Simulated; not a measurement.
# A series of single points on CsHgBr₃

System: CsHgBr₃ (5 atoms in the cell).
Method: DFT PBEsol, scalar-relativistic, plane waves, PAW, no spin polarisation.

The 5 runs differ only in the geometry, by a strain of the cell at fixed fractional positions. Against run 3, the strain is εzz = η. The structure derives from an entry of the Crystallography Open Database.

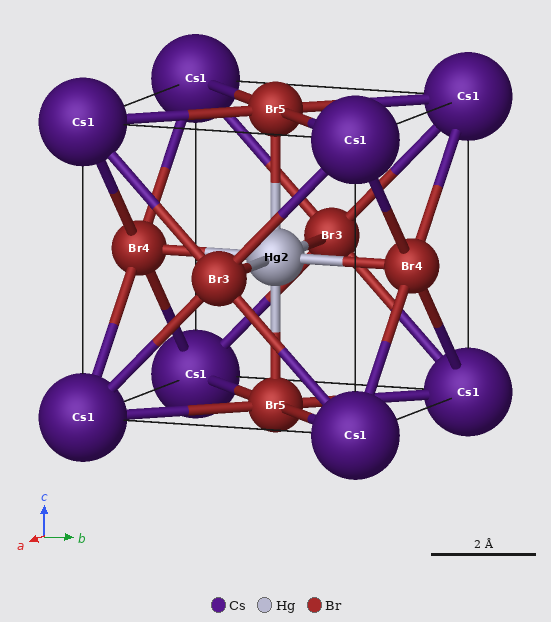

Figure 1. The structure of run 3 (ball-and-stick view of the cell of the calculation, seen slightly off an axis; atoms are numbered from 1 in the order of the input). An atom can appear more than once, as a periodic image.

## Input of run 3
```yaml
crystal:
  lattice:
    - [5.68345, 0.0, 0.0]
    - [0.0, 5.68345, 0.0]
    - [0.0, 0.0, 5.77]
  atoms:
    - { symbol: Cs, position: [0.0, 0.0, 0.0] }
    - { symbol: Hg, position: [0.5, 0.5, 0.5] }
    - { symbol: Br, position: [0.0, 0.5, 0.5] }
    - { symbol: Br, position: [0.5, 0.0, 0.5] }
    - { symbol: Br, position: [0.5, 0.5, 0.0] }
basis:
  ecutwfc: 420
kpoints:
  mp_grid: { grid: [8, 8, 8] }
hamiltonian:
  xc: pbesol
scf:
  occupations: { method: gaussian, width: 0.15 }
output:
  forces: true
  stress: true
  eigenvalues: true
```

Command:
```bash
dft run input.yaml --threads 1 --pin off --max-ram 2560MiB --backend cpu --events-out ev --progress --plain --runs-dir out
```

Lattice vectors (Å) and fractional positions of run 3:
```
   5.683450    0.000000    0.000000
   0.000000    5.683450    0.000000
   0.000000    0.000000    5.770000
Cs  0.000000  0.000000  0.000000
Hg  0.500000  0.500000  0.500000
Br  0.000000  0.500000  0.500000
Br  0.500000  0.000000  0.500000
Br  0.500000  0.500000  0.000000
```

Run 2 differs from it as follows:
```diff
-    - [0.0, 0.0, 5.77]
+    - [0.0, 0.0, 5.68345]
```

## Results, with one run withheld

| run | strain parameter η (%) | free energy per atom, from the lowest run given (meV) | pressure (GPa) |
| --- | --- | --- | --- |
| 1 | −3.0000 | 0.00 | −1.58 |
| 2 | −1.5000 | ? | ? |
| 3 | 0.0000 | 12.99 | −2.13 |
| 4 | 1.5000 | 21.54 | −2.35 |
| 5 | 3.0000 | 31.08 | −2.52 |

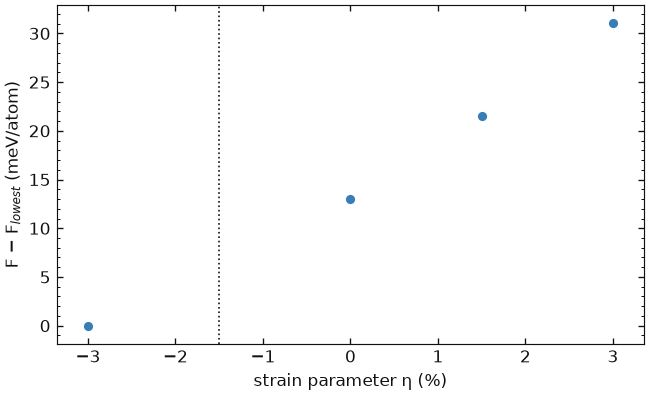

Figure 2. Free energy per atom of the runs given; the dotted line marks run 2.

What should run 2 give?

A quadratic polynomial in the coordinate, fitted to the 4 runs given, misses them by at most 0.08 meV per atom. With x = η − 0.3750, it reads F = 15.036 + 5.3951 x + 0.27758 x² (meV per atom). At run 2 it gives 5.90 meV per atom, and the run itself gives 5.70. The fit has no minimum inside this range.

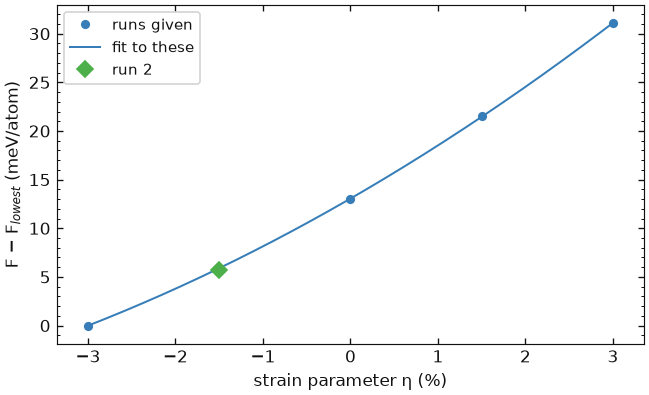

Figure 3. The fit and the withheld run.

## Output, shortened to warnings, some set-up lines, iterations and results (run 2)
```
Basis set: ecut = 420 eV, 3695 PW (Γ), exchange–correlation on 80×80×80 points (8 copies of the dense FFT grid, shifted against one another)
Symmetry: 48 space group operations
k-points: 35 of 512
Initial density: superposition of atomic densities (neutral atoms: chi_scale 0, normalization atom), corrected by the library's trained network
[...]
SCF iter   1: F=—  HF=-27468.185670 eV  |F-HF|=—  |Δ(HF+E_count)|=         —  Δρ=2.06e-3  dr2=8.16e-3  ethr=1.77e-3  ⟨swp⟩=7.9  Hψ=5066  notcnv=0
SCF iter   2: F=—  HF=-27468.186493 eV  |F-HF|=—  |Δ(HF+E_count)|=   8.22e-4  Δρ=1.15e-3  dr2=3.05e-3  ethr=1.63e-5  ⟨swp⟩=3.0  Hψ=2132  notcnv=0
SCF iter   3: F=—  HF=-27468.186307 eV  |F-HF|=—  |Δ(HF+E_count)|=   1.86e-4  Δρ=3.57e-4  dr2=3.14e-4  ethr=6.10e-6  ⟨swp⟩=2.2  Hψ=1702  notcnv=0
SCF iter   4: F=—  HF=-27468.186231 eV  |F-HF|=—  |Δ(HF+E_count)|=   7.54e-5  Δρ=1.08e-4  dr2=1.82e-5  ethr=6.28e-7  ⟨swp⟩=2.0  Hψ=1618  notcnv=0
SCF iter   5: F=—  HF=-27468.186238 eV  |F-HF|=—  |Δ(HF+E_count)|=   6.39e-6  Δρ=3.19e-5  dr2=3.14e-6  ethr=3.65e-8  ⟨swp⟩=2.0  Hψ=1697  notcnv=0
SCF iter   6: F=—  HF=-27468.186240 eV  |F-HF|=—  |Δ(HF+E_count)|=   2.25e-6  Δρ=9.42e-6  dr2=2.19e-7  ethr=6.28e-9  ⟨swp⟩=2.1  Hψ=1720  notcnv=0
SCF iter   7: F=-27468.186240 eV  HF=-27468.186240 eV  |F-HF|=2.92e-9  |Δ(HF+E_count)|=   1.58e-7  Δρ=1.55e-6  dr2=1.35e-8  ethr=2.00e-10  ⟨swp⟩=10.0  Hψ=4821  notcnv=0
SCF 1 converged in 7 iterations: F = -27468.186240 eV  dr2 = 1.35e-8
SCF converged after 7 iterations
Free energy (F): -27468.186240 eV
Harris-Foulkes:  -27468.186240 eV  (|F-HF|=2.92e-9)
Internal energy: -27468.176587 eV  (E = F + TS)
E sigma→0 (E₀):  -27468.181414 eV
Entropy (-TS):   -0.009653 eV (-1.931 meV/atom)
Fermi energy:    3.339097 eV
--- Per-component energies (eV) ---
  E_band       = -681.057117
  E_kinetic    = 1141.320171
  E_local      = -5339.877170  (includes V_loc(G=0)·N_el)
  E_nonlocal   = 320.684678
  E_hartree    = 2196.153221
  E_xc         = -1173.206559
  E_vxc        = -695.462579  (∫ρ·V_xc dr)
  E_paw        = -21393.077199  (= ΣΔE_a)
  E_vpaw       = -500.034914  (= ΣTr[D̂ρ^β])
  E_aug_tail   = 0.000979  (compensation charges beyond the density's cutoff)
  E_ewald      = -3220.924329
  E_core_change = 0.749622  (= ΣΔE_core)
  E_smearing   = -0.009653  (= −TS)
  E_closure    = -0.000000  (closes the sum)
  Σ components = -27468.186240   (vs F -27468.186240, Δ=0.00e0)
--- Forces (eV/Å), atoms counted from 1 ---
  atom   1  Cs    -0.00000000    -0.00000000     0.00000000
  atom   2  Hg     0.00000000     0.00000000    -0.00000000
  atom   3  Br     0.00000000     0.00000000     0.00000000
  atom   4  Br    -0.00000000     0.00000000     0.00000000
  atom   5  Br     0.00000000     0.00000000    -0.00000000
  max |Σ_I F_I| component: 8.95e-29 eV/Å
--- Stress (GPa, compression-positive) ---
       -1.878231       0.000000       0.000000
        0.000000      -1.878231       0.000000
        0.000000       0.000000      -1.878231
  P = ⅓ Tr σ = -1.8782 GPa (-18.782 kbar)
```

Notes: Spin–orbit coupling is left out, which matters for Hg.

Time and hardware: 5 timed runs behind this (PBEsol single point; inputs of 5 atoms) took 13 to 29 s of wall time each (median 28 s), on one thread of Arm Neoverse V1. The hosts were shared with other jobs. The program was a development build.
